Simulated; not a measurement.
# Which axis? Three views of NaVF₃

NaVF₃, trigonal, space group R3̄c (No. 167), a = 5.647 Å and c = 13.304 Å. Cell and atoms were relaxed with PBEsol.

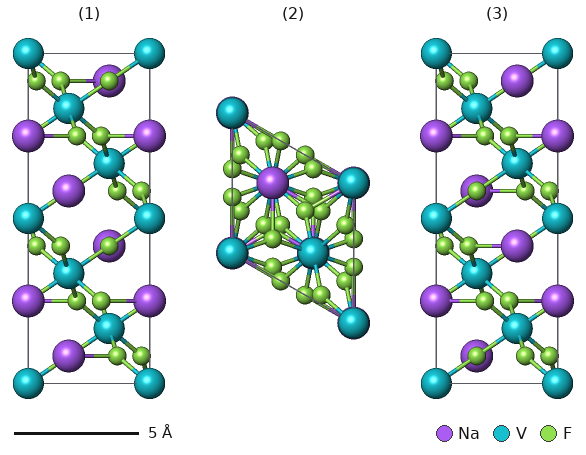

**Which panel looks down c?** Panel (2). Down c the outline of a hexagonal cell is a rhombus with angles of 60° and 120°, 5.65 Å on a side. The other two show rectangles of 4.89 by 13.30 Å, since a and b make an angle of 120° and so one of them is seen foreshortened.

Atoms that lie behind one another merge in such a view: the 50 balls drawn show at 30 places down a, 30 places down b and 28 places down c.

The run says nothing on whether this crystal structure is the stable one.

Measured cost: 38 s on 4 threads of Arm Neoverse V2, shared host (cell relaxation, PBEsol, spin-polarised, NaVF3, 10 atoms, k-mesh 6×6×6, cutoff 420 eV).
